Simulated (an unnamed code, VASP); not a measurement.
# Cross-check of CdF2 between VASP and the unnamed code

Aim: how closely do two programs agree when they are given the same cell, functional and k mesh?

Method: plane waves, with VASP 6.6.1 beside it; elastic constants at LDA, in the unnamed code.

### 1. Starting point

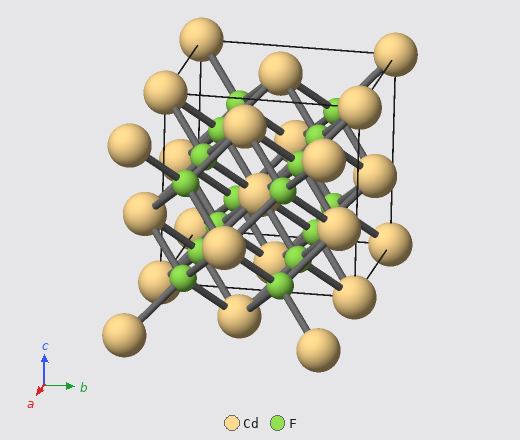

The starting structure, seen slightly off an axis (cadmium orange, fluorine green). 2×1×1 cells are drawn. This picture shows the conventional cell, with its axes. Some periodic images of atoms are drawn too.

### 2. The unnamed code: elastic constants, LDA

The unnamed code runs on its default PAW (the set named soft_2) files.

Elastic constants are differences of stresses under small strains, so they test the stress and the mesh.

input.yaml reads:

```yaml
crystal:
  lattice:
    - [0.0, 2.6573146293, 2.6573146293]
    - [2.6573146293, 0.0, 2.6573146293]
    - [2.6573146293, 2.6573146293, 0.0]
  atoms:
    - { symbol: Cd, position: [0.0, 0.0, 0.0] }
    - { symbol: F, position: [0.75, 0.75, 0.75] }
    - { symbol: F, position: [0.25, 0.25, 0.25] }
hamiltonian:
  xc: lda
  pseudopotentials: { kind: paw }
kpoints:
  mp_grid: { grid: [8, 8, 8] }
scf:
  occupations: { method: gaussian, width: 0.03 }
elastic:
  mode: relaxed_ion
  stencil: two_point
output:
  forces: true
  stress: true
```

Launch:

```bash
$ dft run input.yaml --threads 4 --pin off --max-ram 9216MiB --backend cpu --events-out ev --progress --plain --runs-dir out
```

Numbers of over 12 decimals in the logs are rounded to 6 here.

Log:

```text
Engine: dft, aarch64-unknown-linux-gnu
Pseudopotentials: kind: paw
Pseudopotential: Cd, paw, valence charge 20, recommended cutoff 420 eV (normal), Cd.paw
Pseudopotential: F, paw, valence charge 7, recommended cutoff 420 eV (normal), F.paw
Functional definition: SPW92
  exchange = slater_x
  correlation = pw_c
Crystal: 3 atoms, lattice volume = 37.528 Å³
Basis set: ecut = 420 eV, 725 PW (Γ)
Bands: 21, of which v1, the nominal top of the filled ones, is band 17 counted from 1 (16 counted from 0)
Symmetry: 48 space group operations
Space group: Fm-3m (ITA 225), of the structure as read, at distance tolerance 3.3e-5 Å
k-points: 29 of 512
Non-local potential: Cd, projectors of the file, l = 0: 3, l = 1: 2, l = 2: 2, l = 3: 1
Non-local potential: F, projectors of the file, l = 0: 2, l = 1: 2, l = 2: 1
PAW form: soft (Blöchl's): semilocal exchange-correlation on the pseudo side does not see the compensation charge
PAW frozen core: Cd, regenerated for the run's functional, and the local potential with it (the file was generated under x = pbe(κ = 0.804, μ = 0.219515), c = pbe(β = 0.066725))
PAW frozen core: F, regenerated for the run's functional, and the local potential with it (the file was generated under x = pbe(κ = 0.804, μ = 0.219515), c = pbe(β = 0.066725))
PAW one-centre angular grid: Cd, 590 points (default); XC on 64 Gauss nodes
PAW one-centre angular grid: F, 110 points (default); XC on 64 Gauss nodes
Initial density: superposition of atomic densities (neutral atoms: chi_scale 0, normalization atom), corrected by the library's trained network
Initial wavefunctions: pseudopotential atomic-orbital guess
Functional: x = slater, c = lda
SCF iter   1: F=—  HF=-9706.394792 eV  |F-HF|=—  |Δ(HF+E_count)|=         —  Δρ=2.36e-2  dr2=1.48e-1  ethr=1.77e-3  ⟨swp⟩=5.7  Hψ=2488  notcnv=0
preconditioner: auto → none  [insulator: Δε(μ)=2.678 eV  Ē_g=16.357 eV  σ=0.030 eV  W_gap=1.00  n_scr=14 (ndim 8)  ℏωp=30.9 eV  f_vac=0.123  D(μ)=0.00/eV (n_scr^D=0)  ε∞_Penn≈4.6]
SCF iter   2: F=—  HF=-9706.358850 eV  |F-HF|=—  |Δ(HF+E_count)|=   3.59e-2  Δρ=1.22e-2  dr2=2.74e-2  ethr=4.34e-4  ⟨swp⟩=2.0  Hψ=1334  notcnv=0
SCF iter   3: F=—  HF=-9706.350206 eV  |F-HF|=—  |Δ(HF+E_count)|=   8.64e-3  Δρ=2.04e-3  dr2=7.34e-4  ethr=8.06e-5  ⟨swp⟩=2.0  Hψ=1097  notcnv=0
SCF iter   4: F=—  HF=-9706.349972 eV  |F-HF|=—  |Δ(HF+E_count)|=   2.34e-4  Δρ=8.57e-4  dr2=8.73e-5  ethr=2.16e-6  ⟨swp⟩=1.6  Hψ=670  notcnv=0
SCF iter   5: F=—  HF=-9706.349935 eV  |F-HF|=—  |Δ(HF+E_count)|=   3.68e-5  Δρ=2.95e-5  dr2=1.60e-7  ethr=2.57e-7  ⟨swp⟩=2.0  Hψ=986  notcnv=0
SCF iter   6: F=—  HF=-9706.349933 eV  |F-HF|=—  |Δ(HF+E_count)|=   2.03e-6  Δρ=4.17e-6  dr2=3.32e-9  ethr=4.72e-10  ⟨swp⟩=2.2  Hψ=871  notcnv=0
SCF iter   7: F=—  HF=-9706.349933 eV  |F-HF|=—  |Δ(HF+E_count)|=  2.80e-10  Δρ=2.10e-7  dr2=6.89e-12  ethr=9.78e-12  ⟨swp⟩=2.0  Hψ=834  notcnv=0
SCF iter   8: F=-9706.349933 eV  HF=-9706.349933 eV  |F-HF|=3.64e-12  |Δ(HF+E_count)|=  3.64e-12  Δρ=1.79e-8  dr2=4.69e-14  ethr=1.00e-12  ⟨swp⟩=3.0  Hψ=2598  notcnv=0
SCF 1 converged in 8 iterations: F = -9706.349933 eV  dr2 = 4.69e-14
  greatest PAW one-centre occupation: 1.000 electrons in one spin orbital (limit 2), on the Cd atom at site 0 (counted from 0), in its partial waves of l = 0
Crystal: 3 atoms, lattice volume = 37.453 Å³
Symmetry: 16 space group operations
k-points: 59 of 512
Initial density: handed on by an earlier stage of this run
Initial wavefunctions: those handed on with the density
iter 1 solved again at ethr=1.39e-7 eV; its pass at ethr=3.10e-3 eV (dr2=4.72e-5 eV) is discarded
SCF iter   1: F=—  HF=-9706.350485 eV  |F-HF|=—  |Δ(HF+E_count)|=         —  Δρ=2.98e-4  dr2=3.64e-5  ethr=1.39e-7  ⟨swp⟩=2.2  Hψ=6356  notcnv=0
preconditioner: auto → none  [insulator: Δε(μ)=2.962 eV  Ē_g=16.537 eV  σ=0.030 eV  W_gap=1.00  n_scr=14 (ndim 8)  ℏωp=30.9 eV  f_vac=0.121  D(μ)=0.00/eV (n_scr^D=0)  ε∞_Penn≈4.5]
SCF iter   2: F=—  HF=-9706.350480 eV  |F-HF|=—  |Δ(HF+E_count)|=   4.33e-6  Δρ=2.17e-4  dr2=7.48e-6  ethr=1.07e-7  ⟨swp⟩=2.0  Hψ=1896  notcnv=0
SCF iter   3: F=—  HF=-9706.350470 eV  |F-HF|=—  |Δ(HF+E_count)|=   1.07e-5  Δρ=6.85e-5  dr2=9.66e-7  ethr=2.20e-8  ⟨swp⟩=2.0  Hψ=1963  notcnv=0
SCF iter   4: F=—  HF=-9706.350472 eV  |F-HF|=—  |Δ(HF+E_count)|=   2.71e-6  Δρ=2.60e-5  dr2=1.29e-7  ethr=2.84e-9  ⟨swp⟩=2.7  Hψ=2059  notcnv=0
SCF iter   5: F=—  HF=-9706.350472 eV  |F-HF|=—  |Δ(HF+E_count)|=   3.78e-8  Δρ=4.62e-6  dr2=2.70e-9  ethr=3.81e-10  ⟨swp⟩=2.0  Hψ=1868  notcnv=0
SCF iter   6: F=—  HF=-9706.350472 eV  |F-HF|=—  |Δ(HF+E_count)|=  8.04e-10  Δρ=3.36e-7  dr2=1.35e-11  ethr=7.93e-12  ⟨swp⟩=2.1  Hψ=2008  notcnv=0
SCF iter   7: F=-9706.350472 eV  HF=-9706.350472 eV  |F-HF|=3.64e-12  |Δ(HF+E_count)|=  1.82e-12  Δρ=1.63e-8  dr2=2.67e-14  ethr=1.00e-12  ⟨swp⟩=3.3  Hψ=5538  notcnv=0
SCF 2 converged in 7 iterations: F = -9706.350472 eV  dr2 = 2.67e-14
Crystal: 3 atoms, lattice volume = 37.603 Å³
iter 1 solved again at ethr=4.88e-11 eV; its pass at ethr=3.10e-3 eV (dr2=1.66e-8 eV) is discarded
SCF iter   1: F=—  HF=-9706.349448 eV  |F-HF|=—  |Δ(HF+E_count)|=         —  Δρ=2.00e-5  dr2=1.72e-8  ethr=4.88e-11  ⟨swp⟩=2.5  Hψ=6602  notcnv=0
[...]
SCF iter   6: F=—  HF=-9706.350044 eV  |F-HF|=—  |Δ(HF+E_count)|=   1.28e-8  Δρ=6.72e-6  dr2=9.73e-9  ethr=1.96e-10  ⟨swp⟩=2.2  Hψ=2599  notcnv=0
SCF iter   7: F=—  HF=-9706.350044 eV  |F-HF|=—  |Δ(HF+E_count)|=   1.82e-9  Δρ=1.64e-6  dr2=6.21e-10  ethr=2.86e-11  ⟨swp⟩=2.2  Hψ=2692  notcnv=0
SCF iter   8: F=—  HF=-9706.350044 eV  |F-HF|=—  |Δ(HF+E_count)|=  9.46e-11  Δρ=2.01e-7  dr2=8.40e-12  ethr=1.83e-12  ⟨swp⟩=2.3  Hψ=2878  notcnv=0
SCF iter   9: F=-9706.350044 eV  HF=-9706.350044 eV  |F-HF|=1.82e-12  |Δ(HF+E_count)|=  1.82e-12  Δρ=1.49e-8  dr2=3.46e-14  ethr=1.00e-12  ⟨swp⟩=3.0  Hψ=8351  notcnv=0
SCF 4 converged in 9 iterations: F = -9706.350044 eV  dr2 = 3.46e-14
relax step   1: F+E_penalty+E_count = -9706.35004416 eV  Δ(F+E_penalty+E_count) = +0.000e0 eV  max|allowed force component| = 4.284e-3 eV/Å  Δτ_max = 0.0000 Å  (9 SCF iters, accepted)
[...]
relax step   2: F+E_penalty+E_count = -9706.35004648 eV  Δ(F+E_penalty+E_count) = -2.322e-6 eV  max|allowed force component| = 1.567e-3 eV/Å  Δτ_max = 0.0004 Å  (8 SCF iters, accepted)
[...]
relax step   3: F+E_penalty+E_count = -9706.35004684 eV  Δ(F+E_penalty+E_count) = -3.587e-7 eV  max|allowed force component| = 1.022e-10 eV/Å  Δτ_max = 0.0002 Å  (6 SCF iters, accepted)
[...]
relax step   1: F+E_penalty+E_count = -9706.35004417 eV  Δ(F+E_penalty+E_count) = +0.000e0 eV  max|allowed force component| = 4.287e-3 eV/Å  Δτ_max = 0.0000 Å  (9 SCF iters, accepted)
[...]
relax step   2: F+E_penalty+E_count = -9706.35004685 eV  Δ(F+E_penalty+E_count) = -2.684e-6 eV  max|allowed force component| = 5.532e-9 eV/Å  Δτ_max = 0.0006 Å  (8 SCF iters, accepted)
iter 1 solved again at ethr=1.00e-12 eV; its pass at ethr=3.10e-3 eV (dr2=1.48e-14 eV) is discarded
SCF iter   1: F=—  HF=-9706.350047 eV  |F-HF|=—  |Δ(HF+E_count)|=         —  Δρ=7.99e-9  dr2=1.30e-14  ethr=1.00e-12  ⟨swp⟩=2.9  Hψ=10239  notcnv=0
SCF iter   2: F=-9706.350047 eV  HF=-9706.350047 eV  |F-HF|=1.82e-12  |Δ(HF+E_count)|=    0.00e0  Δρ=4.10e-9  dr2=4.21e-15  ethr=1.00e-12  ⟨swp⟩=3.9  Hψ=5854  notcnv=0
SCF 10 converged in 2 iterations: F = -9706.350047 eV  dr2 = 4.21e-15
SCF converged after 8 iterations
Free energy (F): -9706.349933 eV
Harris-Foulkes:  -9706.349933 eV  (|F-HF|=3.64e-12)
Internal energy: -9706.349933 eV  (E = F + TS)
E sigma→0 (E₀):  -9706.349933 eV
Fermi energy:    8.129555 eV
--- Per-component energies (eV) ---
  E_band       = -472.040111
  E_kinetic    = 915.994377
  E_local      = -4152.805351  (includes V_loc(G=0)·N_el)
  E_nonlocal   = 196.133524
  E_hartree    = 1835.531367
  E_xc         = -330.276972
  E_vxc        = -421.729103  (∫ρ·V_xc dr)
  E_paw        = -4325.691587  (= ΣΔE_a)
  E_vpaw       = -680.700372  (= ΣTr[D̂ρ^β])
  E_aug_tail   = 0.004091  (compensation charges beyond the density's cutoff)
  E_ewald      = -3846.232455
  E_core_change = 0.993072  (= ΣΔE_core)
  E_smearing   = -0.000000  (= −TS)
  E_closure    = -0.000000  (closes the sum)
  Σ components = -9706.349933   (vs F -9706.349933, Δ=0.00e0)
--- Forces (eV/Å), atoms counted from 1 ---
  atom   1  Cd    -0.00000000     0.00000000    -0.00000000
  atom   2  F      0.00000000    -0.00000000     0.00000000
  atom   3  F     -0.00000000    -0.00000000    -0.00000000
  max |Σ_I F_I| component: 5.78e-18 eV/Å
--- Stress (GPa, compression-positive) ---
       -1.206575       0.000000       0.000000
       -0.000000      -1.206575       0.000000
        0.000000       0.000000      -1.206575
  P = ⅓ Tr σ = -1.2066 GPa (-12.066 kbar)
--- Band table (eV; the first three rows and the last of 29) ---
  k-point 0: bands = [... 13 lower, 5.5239, 6.2305, 6.2305, 6.2305, 9.6079, 19.1461, 19.1461, 19.1461]
  k-point 1: bands = [... 13 lower, 5.4289, 6.0824, 6.2243, 6.2243, 10.2190, 18.4199, 19.3982, 19.3982]
  k-point 2: bands = [... 13 lower, 5.1380, 5.4857, 6.2411, 6.2411, 11.5763, 17.2440, 20.0540, 20.0540]
  k-point 28: bands = [... 13 lower, 5.0051, 5.0051, 5.9289, 6.6506, 14.8060, 17.8243, 18.3335, 18.3335]
--- Elastic constants: 2 strain directions × 2 members + reference (group order 48) ---
  dense FFT box of the reference and of every strained cell: 27×27×27
  strains applied: 11, 23; error gains: componentwise 1.00 (the most a stress slope's error grows in a printed constant), spectral 1.73 (1 for all six strains in a standard setting)
  C = ∂σ_k/∂η_j (tension-positive GPa; Voigt order 11 22 33 23 13 12):
       198.699     82.014     82.014      0.000      0.000     -0.000
        82.014    198.699     82.014     -0.000      0.000      0.000
        82.014     82.014    198.699     -0.000     -0.000      0.000
         0.000     -0.000     -0.000     24.215      0.000     -0.000
         0.000     -0.000     -0.000     -0.000     24.215      0.000
         0.000     -0.000      0.000     -0.000      0.000     24.215
  reference stress σ⁰ (GPa):      1.207      1.207      1.207     -0.000     -0.000      0.000
  C* (energy form; C + prestress term) asymmetry max|C*_kj − C*_jk| = 2.842e-14 GPa — a small one proves nothing (zero by symmetry where the batch's group is 432, −43m or m−3m); a large one is finite-difference/SCF noise where every solve meets its electron count
  moduli (Voigt/Reuss/Hill, GPa): K = 120.91/120.91/120.91   G = 37.87/31.61/34.74   E = 95.11   ν = 0.369
  mechanically stable: yes (min eigenvalue of sym C = 24.21 GPa)
  strain η (Voigt 11):  stress-route row diagonal C_11 = 198.70 GPa, energy-path curvature d²(F+E_count+ΔE)/dδ²/Ω₀ = 201.23 GPa
         δ    σ_11 (GPa)             F (eV)   n_scf  n_hpsi   n_pw
    -2.000e-3       0.8079       -9706.3504725       7   22514    745   relax 0 steps, max|allowed force component| 2.78e-17 eV/Å
     2.000e-3       1.6027       -9706.3494476       6   20126    754   relax 0 steps, max|allowed force component| 2.78e-17 eV/Å
  strain η (Voigt 23):  stress-route row diagonal C_44 = 24.21 GPa, energy-path curvature d²(F+E_count+ΔE)/dδ²/Ω₀ = 26.26 GPa
         δ    σ_23 (GPa)             F (eV)   n_scf  n_hpsi   n_pw
    -2.000e-3      -0.0484       -9706.3500468       2   17355    754   relax 3 steps, max|allowed force component| 1.02e-10 eV/Å
     2.000e-3       0.0484       -9706.3500469       2   17421    754   relax 2 steps, max|allowed force component| 5.53e-9 eV/Å
```

Run time: 8.1 s. Hardware: 4 threads of Arm Neoverse V1, shared host; peak memory 0.38 GiB; 29 s of CPU time.

(Part 1 of 2 ends here.)

[Lines on the potential files, build, host, timing and source positions are cut from VASP's logs without a mark.]

[Logs are printed without paths, hosts, clocks, repeated set-up lines and the standing remarks that a program may print on its own settings, such as how far it seeks lower states.]

[Hosts, paths, dates, database ids (printed as entryN), source tags and the programs' standing remarks are cut or masked in the printed files.]
